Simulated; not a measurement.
AlHCl2: geometry relaxation

System: AlHCl2.
Method: RKS PBE0-D4/def2-TZVP.

Figures and captions count atoms from 1; the log counts them from 0 in places.

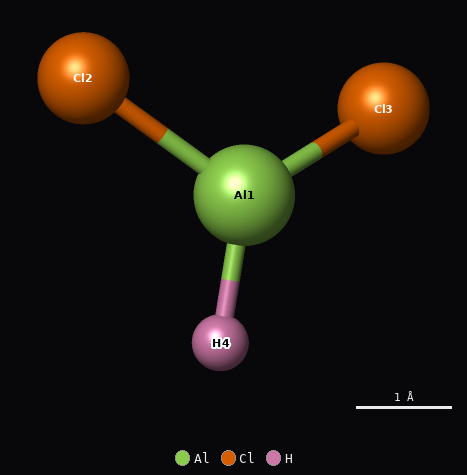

The structure as given in the input (ball-and-stick view, seen at a tilt; atoms are numbered from 1 in the order of the input). Sticks mark near contacts. Bond lengths as drawn: Al–Cl 2.12 to 2.13 Å and Al–H 1.57 Å.

Summary:

| quantity | value |
| --- | --- |
| outcome | converged |
| total energy | −31651.8857 eV |
| mean-field energy | −31651.8088 eV |
| dispersion energy | −0.0769 eV |
| SCF solution under orbital rotations | stable |
| largest force (length of the vector) at the end | 0.004 eV/Å |
| dipole moment | 1.02 D |
| hardware | 8 threads of AMD EPYC, 31 GiB of memory available, shared host |
| wall time | 2.5 s (CPU time 16 s) |
| peak memory | 0.51 GiB |

Input file:
```yaml
crystal:
  periodic: [false, false, false]
  atoms:
    - {symbol: Al, position_ang: [0.284053, 1.390944, 0.662346]}
    - {symbol: Cl, position_ang: [-1.633187, 1.970051, -0.060287]}
    - {symbol: Cl, position_ang: [0.247408, 0.500386, 2.584743]}
    - {symbol: H, position_ang: [1.508886, 2.279403, 0.226194]}
basis:
  gaussian: {orbitals: def2-TZVP}
hamiltonian: {xc: pbe0, dispersion: d4}
relax: {f_tol: 0.005, max_steps: 200}
```

Command:
```bash
dft run in.yaml --threads 8 --pin off --events-out ev --progress --plain --max-ram 19148MiB
```

Log:
```
Functional definition: PBE0
  name "PBE0"
  cite "Adamo & Barone, J. Chem. Phys. 110, 6158 (1999) doi:10.1063/1.478522"
  cite "Perdew, Burke & Ernzerhof, Phys. Rev. Lett. 77, 3865 (1996) doi:10.1103/PhysRevLett.77.3865"
  parent pbe
  parameter a = 0.25
  parameter kappa = 0.804
  parameter beta = 0.06672455060314922
  exchange = (1 - a)*pbe_x(kappa = kappa, mu = beta*pi^2/3) + a*exact_x
  correlation = pbe_c(beta = beta)
859 factors; their error is unknown
mean field evaluation 1: about -31650.6028 eV, gradient 1.9e1 eV
mean field evaluation 2: about -31650.6958 eV, gradient 2.0e1 eV
mean field evaluation 4: about -31651.4940 eV, gradient 7.6e-1 eV
mean field evaluation 8: about -31651.5844 eV, gradient 1.0e-2 eV
mean field -31651.58442521 eV, -1163.1742734119 hartree, gradient 3.9e-5 eV, S^2 0.000000; 0 other end points of the search recorded, 0 dependent functions left out
the calculation of the forces begins
reference -31651.58445341 eV, -1163.1742744483 hartree; 24, 24 occupied and 93, 93 virtual orbitals, 859 factors
relax step   1: F+E_penalty+E_count = -31651.66136572 eV  Δ(F+E_penalty+E_count) = +0.000e0 eV  max|allowed force component| = 9.515e-1 eV/Å  Δτ_max = 0.0000 Å  (22 SCF iters, accepted)
these checks for a lower state are left out or cut short: starts, cluster_reference, orbital_swaps, neighbouring_geometries, increment
859 factors; their error is unknown
mean field evaluation 16: about -31651.7836 eV, gradient 1.8e-1 eV
mean field -31651.78381234 eV, -1163.1816007539 hartree, gradient 9.9e-6 eV, S^2 0.000000; 0 other end points of the search recorded, 0 dependent functions left out
the calculation of the forces begins
reference -31651.78384059 eV, -1163.1816017921 hartree; 24, 24 occupied and 93, 93 virtual orbitals, 859 factors
relax step   2: F+E_penalty+E_count = -31651.86020630 eV  Δ(F+E_penalty+E_count) = -1.988e-1 eV  max|allowed force component| = 4.001e-1 eV/Å  Δτ_max = 0.1918 Å  (27 SCF iters, accepted)
these checks for a lower state are left out or cut short: starts, cluster_reference, orbital_swaps, neighbouring_geometries, increment
859 factors; their error is unknown
mean field -31651.80598136 eV, -1163.1824154505 hartree, gradient 4.6e-5 eV, S^2 0.000000; 0 other end points of the search recorded, 0 dependent functions left out
the calculation of the forces begins
reference -31651.80600937 eV, -1163.1824164797 hartree; 24, 24 occupied and 93, 93 virtual orbitals, 859 factors
relax step   3: F+E_penalty+E_count = -31651.88305915 eV  Δ(F+E_penalty+E_count) = -2.285e-2 eV  max|allowed force component| = 1.924e-1 eV/Å  Δτ_max = 0.0453 Å  (24 SCF iters, accepted)
these checks for a lower state are left out or cut short: starts, cluster_reference, orbital_swaps, neighbouring_geometries, increment
859 factors; their error is unknown
mean field -31651.80877129 eV, -1163.1825179785 hartree, gradient 3.8e-5 eV, S^2 0.000000; 0 other end points of the search recorded, 0 dependent functions left out
the calculation of the forces begins
reference -31651.80879934 eV, -1163.1825190092 hartree; 24, 24 occupied and 93, 93 virtual orbitals, 859 factors
relax step   4: F+E_penalty+E_count = -31651.88567476 eV  Δ(F+E_penalty+E_count) = -2.616e-3 eV  max|allowed force component| = 1.439e-2 eV/Å  Δτ_max = 0.0131 Å  (24 SCF iters, accepted)
these checks for a lower state are left out or cut short: starts, cluster_reference, orbital_swaps, neighbouring_geometries, increment
859 factors; their error is unknown
mean field evaluation 32: about -31651.8088 eV, gradient 4.6e-2 eV
mean field -31651.80877662 eV, -1163.1825181744 hartree, gradient 3.1e-5 eV, S^2 0.000000; 0 other end points of the search recorded, 0 dependent functions left out
the calculation of the forces begins
reference -31651.80880467 eV, -1163.1825192050 hartree; 24, 24 occupied and 93, 93 virtual orbitals, 859 factors
relax step   5: F+E_penalty+E_count = -31651.88568120 eV  Δ(F+E_penalty+E_count) = -6.439e-6 eV  max|allowed force component| = 3.560e-3 eV/Å  Δτ_max = 0.0009 Å  (19 SCF iters, accepted)
```

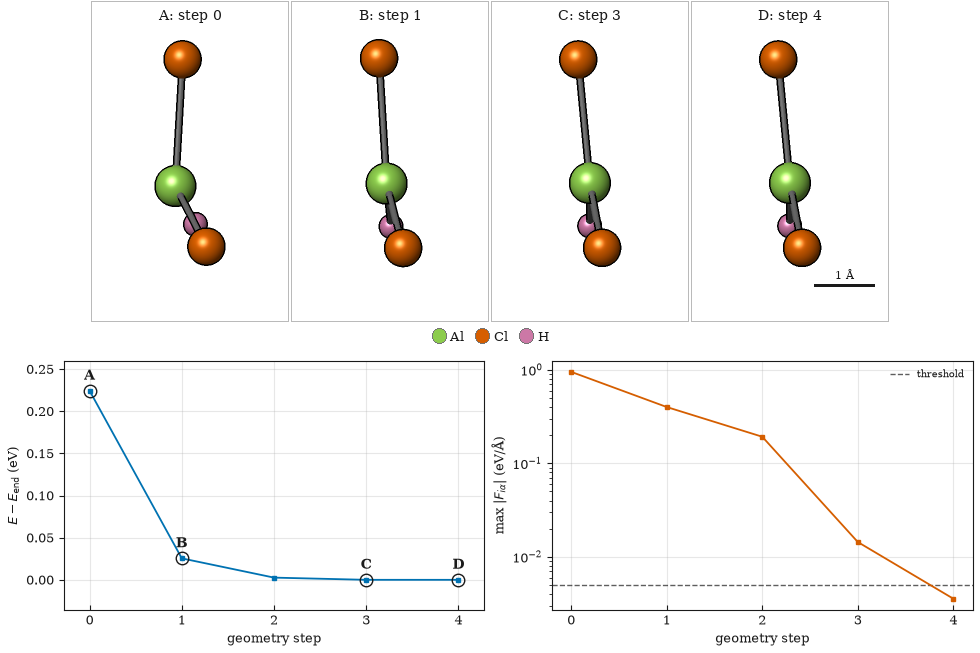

Frames of the relaxation (ball-and-stick view, seen at an oblique angle) above the curves, on which the letters mark them (the first geometry is step 0 here and step 1 in the log).

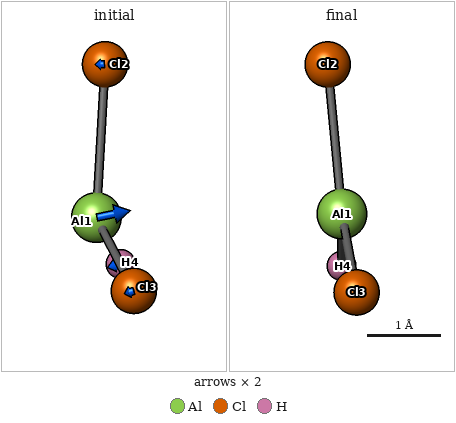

Before (left) and after (right) the relaxation, at one scale (ball-and-stick view, seen at an oblique angle). The blue arrows give the displacements, magnified 2 times. The atom that moves furthest after the best rigid fit is Al1 (0.25 Å). Largest moves by element: Al 0.25 Å, H 0.10 Å, Cl 0.08 Å. Distances before and after: Al1–Cl2 2.129 → 2.082 Å, Al1–Cl3 2.119 → 2.082 Å, Al1–H4 1.575 → 1.563 Å. Among the angles that change: Cl2–Al1–Cl3 114.0° → 118.2°, Cl2–Al1–H4 116.9° → 120.9°. After 4 geometry steps the energy has fallen by 0.224 eV. Largest force component: 0.95 eV/Å at the start, 0.0036 eV/Å at the end. (Atoms are counted from 1 in the order of the input.)

```
859 factors; their error is unknown
mean field -31651.80877662 eV, -1163.1825181744 hartree, gradient 3.1e-5 eV, S^2 0.000000; 1 other end points of the search recorded, 0 dependent functions left out
the calculation of the forces begins
reference -31651.80880467 eV, -1163.1825192050 hartree; 24, 24 occupied and 93, 93 virtual orbitals, 859 factors
Total energy: -31651.88570925 eV, -1163.1853453961 hartree
Atom 0 at     0.222034     1.590108     0.797146 Å, force     0.003560     0.000979    -0.001753 eV/Å
Atom 1 at    -1.624913     1.915107    -0.107450 Å, force    -0.001585     0.000031    -0.000085 eV/Å
Atom 2 at     0.278610     0.448861     2.537703 Å, force    -0.000628    -0.000621     0.001116 eV/Å
Atom 3 at     1.531429     2.186708     0.185597 Å, force    -0.001348    -0.000390     0.000722 eV/Å
Dipole moment:     0.177387     0.080982    -0.082788 e Å
```

Trajectory as extended XYZ (Å, eV, eV/Å), 5 frames, from step=1 to step=5:
```
4
Properties=species:S:1:pos:R:3:forces:R:3 step=1 energy=-31651.66137
Al    0.2841    1.3909    0.6623   -0.7843   0.9515   0.8543
Cl   -1.6332    1.9701   -0.0603    0.6035  -0.4388  -0.0011
Cl    0.2474    0.5004    2.5847    0.1223  -0.0628  -0.6472
H     1.5089    2.2794    0.2262    0.0585  -0.4499  -0.2060
4
Properties=species:S:1:pos:R:3:forces:R:3 step=2 energy=-31651.86021
Al    0.2341    1.5440    0.7665   -0.1244   0.2532   0.1542
Cl   -1.6478    1.9285   -0.1029    0.4001  -0.1398   0.1310
Cl    0.2693    0.4500    2.5640    0.0163   0.1360  -0.3692
H     1.5516    2.2183    0.1854   -0.2920  -0.2494   0.0840
4
Properties=species:S:1:pos:R:3:forces:R:3 step=3 energy=-31651.88306
Al    0.2262    1.5808    0.7898   -0.1224   0.0022   0.0722
Cl   -1.6187    1.9181   -0.1040   -0.0766  -0.0002  -0.0482
Cl    0.2794    0.4555    2.5345    0.0066  -0.0689   0.0747
H     1.5202    2.1864    0.1927    0.1924   0.0669  -0.0987
4
Properties=species:S:1:pos:R:3:forces:R:3 step=4 energy=-31651.88568
Al    0.2228    1.5898    0.7967   -0.0144  -0.0047   0.0079
Cl   -1.6249    1.9152   -0.1072    0.0050  -0.0014   0.0020
Cl    0.2782    0.4488    2.5380    0.0008   0.0037  -0.0066
H     1.5311    2.1870    0.1855    0.0085   0.0024  -0.0033
4
Properties=species:S:1:pos:R:3:forces:R:3 step=5 energy=-31651.88568
Al    0.2220    1.5901    0.7971    0.0036   0.0010  -0.0018
Cl   -1.6249    1.9151   -0.1075   -0.0016   0.0000  -0.0001
Cl    0.2786    0.4489    2.5377   -0.0006  -0.0006   0.0011
H     1.5314    2.1867    0.1856   -0.0013  -0.0004   0.0007
```

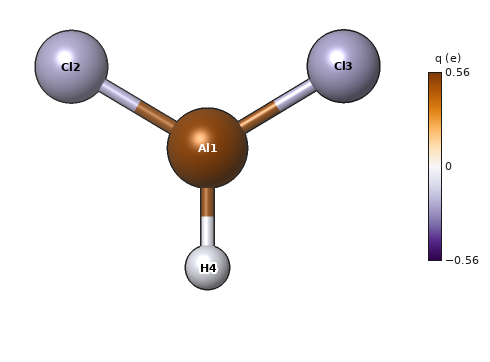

Mulliken charges, as the colour of each atom (ball-and-stick view, seen on its broad side; atoms are numbered from 1 in the order of the input; Mulliken charges depend strongly on the basis). By element: Al +0.53, Cl −0.23 and H −0.07 e.
